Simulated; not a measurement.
# BCl₂ (doublet): correlated methods under varied settings at distance B1–Cl2 = 2.342 Å

Aim: run BCl₂ (doublet) at one geometry under a spread of methods and options, and see what each costs and gives.

Method: the settings change from run to run; program: unnamed code, Gaussian basis.

36 further runs of the same task are left out: 12 for a known fault of the program, 1 for a mislabelled method, 18 that didn't finish, 5 set aside as unsound or not needed.

**1. What is computed**

The geometry derives from a PBE0/def2-TZVP stationary point (not a proven minimum). One bond is set to the value named and the two fragments are kept rigid.

3 atoms, charge 0, spin multiplicity 2.

Atoms are counted from 1 here; the program's logs count them from 0.

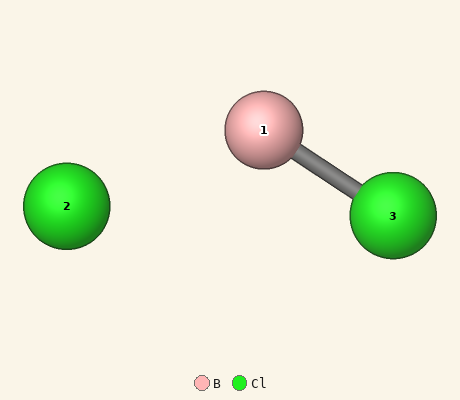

The geometry (boron pink, chlorine green); atoms are numbered from 1 in the order of the file.

**2. MRCISD+Q(relaxed)(9,5)/STO-3G**

Contents of in.yaml:

```yaml
crystal:
  periodic: [false, false, false]
  atoms:
    - {symbol: B, position_ang: [0.000000, -0.807799, 0.239843]}
    - {symbol: Cl, position_ang: [0.000000, 0.265725, -1.841626]}
    - {symbol: Cl, position_ang: [0.000000, -0.019395, 1.768489]}
basis:
  gaussian: {orbitals: STO-3G}
magnetization: {spin_polarized: false, initial_magnetization: 1}
correlation: {method: fic_mrcisd_q_relaxed, electrons: valence, active_space: {window: {electrons: 9, orbitals: 5}}}
```

On the command line:

```
$ dft run in.yaml --threads 1 --pin off --events-out ev --progress --plain --max-ram 2393MiB
```

What it wrote, shortened:

```text
Functional definition: HF
  name "HF"
  cite "Fock, Z. Phys. 61, 126 (1930) doi:10.1007/BF01340294"
  parent pbe
[...]
254 factors; integrals over basis functions are off by at most 3.4e-5 eV
[...]
mean field -25400.32170576 eV, -933.4446057302 hartree, gradient 2.3e-6 eV, S^2 0.750000; 3 other end points of the search recorded, 0 dependent functions left out
reference -25400.32170576 eV, -933.4446057302 hartree; 20, 19 occupied and 3, 4 virtual orbitals, 254 factors
state -25400.32170576 eV, -933.4446057302 hartree
contracted CI cycle   1: correlation 0.00000000 eV, 0.0000000000 hartree, residual 7.45e0 eV
contracted CI cycle   2: correlation -1.51148192 eV, -0.0555459360 hartree, residual 2.48e0 eV
contracted CI cycle   3: correlation -1.75337525 eV, -0.0644353521 hartree, residual 1.01e0 eV
contracted CI cycle   4: correlation -1.78924212 eV, -0.0657534351 hartree, residual 4.09e-1 eV
contracted CI cycle   5: correlation -1.79510621 eV, -0.0659689365 hartree, residual 1.51e-1 eV
contracted CI cycle   6: correlation -1.79588244 eV, -0.0659974623 hartree, residual 6.82e-2 eV
contracted CI cycle   7: correlation -1.79605642 eV, -0.0660038560 hartree, residual 3.07e-2 eV
contracted CI cycle   8: correlation -1.79609391 eV, -0.0660052337 hartree, residual 1.48e-2 eV
contracted CI cycle   9: correlation -1.79610284 eV, -0.0660055618 hartree, residual 5.63e-3 eV
contracted CI cycle  10: correlation -1.79610423 eV, -0.0660056130 hartree, residual 2.42e-3 eV
contracted CI cycle  11: correlation -1.79610446 eV, -0.0660056216 hartree, residual 1.06e-3 eV
state -25400.32170576 eV, -933.4446057302 hartree; corrected -25402.26391432 eV, -933.5159805783 hartree
WARN: 4 active orbitals are nearly empty or full. The corrections depend on them more than the energy does, and are more stable in an active space without them
Total energy: -25402.26391432 eV, -933.5159805783 hartree
```

Wall time 0.84 s (1 thread of Arm Neoverse V1, shared host).

From the report: 3 determinants; active occupations 2.00, 2.00, 2.00, 2.00, 1.00. The report marks this result as in doubt.

**3. MRCISD+Q(relaxed)(5,5)/STO-3G**

Contents of in.yaml:

```yaml
crystal:
  periodic: [false, false, false]
  atoms:
    - {symbol: B, position_ang: [0.000000, -0.807799, 0.239843]}
    - {symbol: Cl, position_ang: [0.000000, 0.265725, -1.841626]}
    - {symbol: Cl, position_ang: [0.000000, -0.019395, 1.768489]}
basis:
  gaussian: {orbitals: STO-3G, point_charges: [{charge: 0.50, position_ang: [2.861, 0.985, 0.940]}]}
magnetization: {spin_polarized: false, initial_magnetization: 1}
correlation: {method: fic_mrcisd_q_relaxed, electrons: outside_noble_gas, active_space: {window: {electrons: 5, orbitals: 5}}}
```

Same command.

What it wrote, shortened:

```text
Functional definition: HF
  name "HF"
  cite "Fock, Z. Phys. 61, 126 (1930) doi:10.1007/BF01340294"
  parent pbe
[...]
254 factors; integrals over basis functions are off by at most 3.4e-5 eV
[...]
mean field -25400.19224966 eV, -933.4398483062 hartree, gradient 1.7e-6 eV, S^2 0.750000; 2 other end points of the search recorded, 0 dependent functions left out
reference -25400.19224966 eV, -933.4398483062 hartree; 20, 19 occupied and 3, 4 virtual orbitals, 254 factors
state -25401.36253662 eV, -933.4828555588 hartree
contracted CI cycle   1: correlation -0.00000000 eV, -0.0000000000 hartree, residual 4.58e0 eV
contracted CI cycle   2: correlation -0.59778965 eV, -0.0219683646 hartree, residual 1.76e0 eV
contracted CI cycle   3: correlation -0.73912692 eV, -0.0271624132 hartree, residual 8.65e-1 eV
[...]
contracted CI cycle   5: correlation -0.89032502 eV, -0.0327188411 hartree, residual 1.44e-1 eV
contracted CI cycle   6: correlation -0.89127018 eV, -0.0327535751 hartree, residual 8.97e-2 eV
contracted CI cycle   7: correlation -0.89156553 eV, -0.0327644291 hartree, residual 5.01e-2 eV
contracted CI cycle   8: correlation -0.89165459 eV, -0.0327677019 hartree, residual 2.58e-2 eV
contracted CI cycle   9: correlation -0.89167660 eV, -0.0327685106 hartree, residual 1.43e-2 eV
contracted CI cycle  10: correlation -0.89168201 eV, -0.0327687096 hartree, residual 7.19e-3 eV
contracted CI cycle  11: correlation -0.89168387 eV, -0.0327687779 hartree, residual 3.48e-3 eV
contracted CI cycle  12: correlation -0.89168428 eV, -0.0327687930 hartree, residual 1.84e-3 eV
state -25401.24964369 eV, -933.4787068202 hartree; corrected -25402.17315131 eV, -933.5126450992 hartree
state -25401.36253662 eV, -933.4828555588 hartree; corrected -25402.18394677 eV, -933.5130418251 hartree
Total energy: -25402.18394677 eV, -933.5130418251 hartree
```

It took 1.2 s on 1 thread of Arm Neoverse V1, shared host.

From the report: 100 determinants; active occupations 1.99, 1.91, 1.00, 0.08, 0.02.

**4. CASCI(1,4)/6-31G**

Contents of in.yaml:

```yaml
crystal:
  periodic: [false, false, false]
  atoms:
    - {symbol: B, position_ang: [0.000000, -0.807799, 0.239843]}
    - {symbol: Cl, position_ang: [0.000000, 0.265725, -1.841626]}
    - {symbol: Cl, position_ang: [0.000000, -0.019395, 1.768489]}
basis:
  gaussian: {orbitals: 6-31G}
magnetization: {spin_polarized: false, initial_magnetization: 1}
correlation: {active_space: {window: {electrons: 1, orbitals: 4}, fixed_orbitals: true, states: [{multiplicity: 2, weights: [1, 1, 1]}], root: 2}}
output: {forces: true}
```

Launched as before.

What it wrote, shortened:

```text
Functional definition: HF
  name "HF"
  cite "Fock, Z. Phys. 61, 126 (1930) doi:10.1007/BF01340294"
  parent pbe
[...]
705 factors; integrals over basis functions are off by at most 4.8e-8 eV
[...]
mean field -25675.26678306 eV, -943.5486509567 hartree, gradient 1.6e-6 eV, S^2 0.750000; 5 other end points of the search recorded, 0 dependent functions left out
reference -25675.26678306 eV, -943.5486509567 hartree; 20, 19 occupied and 15, 16 virtual orbitals, 705 factors
state -25675.26678306 eV, -943.5486509567 hartree
state -25671.69013923 eV, -943.4172117200 hartree
state -25669.49901285 eV, -943.3366893110 hartree
[...]
Total energy: -25669.49901285 eV, -943.3366893110 hartree
Atom 0 at     0.000000    -0.807799     0.239843 Å, force    -0.000000     2.028785    -0.769864 eV/Å
Atom 1 at     0.000000     0.265725    -1.841626 Å, force     0.000000    -0.959145    -0.861507 eV/Å
Atom 2 at     0.000000    -0.019395     1.768489 Å, force     0.000000    -1.069640     1.631371 eV/Å
Dipole moment:    -0.000000    -0.641977     0.831010 e Å
```

Run time: 2 s. Hardware: 1 thread of Arm Neoverse V1, shared host.

From the report: 3 determinants; active occupations (of the averaged states) 0.33, 0.33, 0.33, 0.00.

**5. CISD/def2-SVP**

Contents of in.yaml:

```yaml
crystal:
  periodic: [false, false, false]
  atoms:
    - {symbol: B, position_ang: [0.000000, -0.807799, 0.239843]}
    - {symbol: Cl, position_ang: [0.000000, 0.265725, -1.841626]}
    - {symbol: Cl, position_ang: [0.000000, -0.019395, 1.768489]}
basis:
  gaussian: {orbitals: def2-SVP}
magnetization: {spin_polarized: false, initial_magnetization: 1}
correlation: {active_space: {ras: {orbitals: [8, 1, 30], electrons: 17, max_holes: 2, max_particles: 2}, fixed_orbitals: true}}
```

Same command.

What it wrote:

```text
Functional definition: HF
  name "HF"
  cite "Fock, Z. Phys. 61, 126 (1930) doi:10.1007/BF01340294"
  parent pbe
  exchange = exact_x
  correlation = 0
462 factors; integrals over basis functions are off by at most 1.1e-3 eV
mean field evaluation 1: about -25666.8389 eV, gradient 1.8e1 eV
mean field evaluation 2: about -25666.8718 eV, gradient 1.9e1 eV
mean field evaluation 4: about -25668.9126 eV, gradient 2.3e0 eV
mean field evaluation 8: about -25669.0961 eV, gradient 6.7e-1 eV
mean field evaluation 16: about -25669.1100 eV, gradient 1.3e-6 eV
mean field evaluation 32: about -25666.5248 eV, gradient 3.0e-3 eV
mean field -25669.11000986 eV, -943.3223937148 hartree, gradient 1.3e-6 eV, S^2 0.750000; 4 other end points of the search recorded, 0 dependent functions left out
reference -25669.11000986 eV, -943.3223937148 hartree; 20, 19 occupied and 30, 31 virtual orbitals, 462 factors
state -25677.84075730 eV, -943.6432427652 hartree
Total energy: -25677.84075730 eV, -943.6432427652 hartree
```

Run time: 7.5 s. Hardware: 1 thread of Arm Neoverse V1, shared host.

From the report: 76,457 determinants.

**6. CCSDT on UHF/6-31G**

Contents of in.yaml:

```yaml
crystal:
  periodic: [false, false, false]
  atoms:
    - {symbol: B, position_ang: [0.000000, -0.807799, 0.239843]}
    - {symbol: Cl, position_ang: [0.000000, 0.265725, -1.841626]}
    - {symbol: Cl, position_ang: [0.000000, -0.019395, 1.768489]}
basis:
  gaussian: {orbitals: 6-31G}
magnetization: {spin_polarized: true, initial_magnetization: 1}
correlation: {method: ccsdt, electrons: valence}
accuracy: high
```

Launched as before.

What it wrote, shortened:

```text
Functional definition: HF
  name "HF"
  cite "Fock, Z. Phys. 61, 126 (1930) doi:10.1007/BF01340294"
  parent pbe
[...]
733 factors; integrals over basis functions are off by at most 3.3e-9 eV
[...]
mean field -25675.37801670 eV, -943.5527387176 hartree, gradient 3.0e-8 eV, S^2 0.806671; 10 other end points of the search recorded, 0 dependent functions left out
determinant -25675.37801670 eV, -943.5527387176 hartree, with singles and doubles -25679.37331493 eV, -943.6995632193 hartree
determinant -25673.28055300 eV, -943.4756583482 hartree, with singles and doubles -25676.95991762 eV, -943.6108725040 hartree
determinant -25672.86602014 eV, -943.4604245467 hartree, with singles and doubles -25676.65079580 eV, -943.5995124868 hartree
determinant -25672.83021629 eV, -943.4591087794 hartree, with singles and doubles -25676.61057363 eV, -943.5980343490 hartree
determinant -25672.42711829 eV, -943.4442952009 hartree, with singles and doubles -25675.39871055 eV, -943.5534992023 hartree
determinant -25670.84993077 eV, -943.3863346287 hartree, with singles and doubles -25674.86114002 eV, -943.5337438499 hartree
11 core orbitals not correlated: weight in the atoms' cores, before any rotation towards them, 1.000 or more for the frozen orbitals, at most 0.000 for the correlated occupied ones
reference -25675.37801670 eV, -943.5527387176 hartree; 9, 8 occupied and 15, 16 virtual orbitals, 733 factors
second order -3.38242936 eV of doubles, -0.00000000 eV of singles
cycle   1  -3.66754392 eV  change   -2.9e-1 eV  update   1.1e-1
[...]
cycle  35  -4.19294839 eV  change   4.2e-10 eV  update   1.3e-9
Total energy: -25679.57096510 eV, -943.7068267289 hartree
```

Wall time 18 s (1 thread of Arm Neoverse V1, shared host).

From the report: ⟨S²⟩ of the determinant 0.807 (pure doublet: 0.75); correlation -4.1929 eV; T1 0.026; largest double amplitude 0.09.

**7. All runs side by side**

 † marks a result that the program doubts.

| level | correlated | functions | energy (eV) | time |
| --- | --- | --- | --- | --- |
| MRCISD+Q(relaxed)(9,5)/STO-3G † | valence | 23 | -25402.2639 | 0.84 s |
| MRCISD+Q(relaxed)(5,5)/STO-3G (beside a point charge) | outside noble gas | 23 | -25402.1839 | 1.2 s |
| CASCI(1,4)/6-31G (excited root 2 of an average) |  | 35 | -25669.4990 | 2 s |
| CISD/def2-SVP | valence | 50 | -25677.8408 | 7.5 s |
| CCSDT on UHF/6-31G | valence | 35 | -25679.5710 | 18 s |

**8. What came out**

| quantity | value |
| --- | --- |
| runs | 5 |
| quickest | MRCISD+Q(relaxed)(9,5)/STO-3G †, 0.84 s |
| slowest | CCSDT on UHF/6-31G, 18 s |

What this shows: Total energies in different bases, with other cores or another treatment of relativity can't be set against each other. CCSDT on UHF/6-31G took 21 times as long as MRCISD+Q(relaxed)(9,5)/STO-3G †; the jobs differ in more than the method.
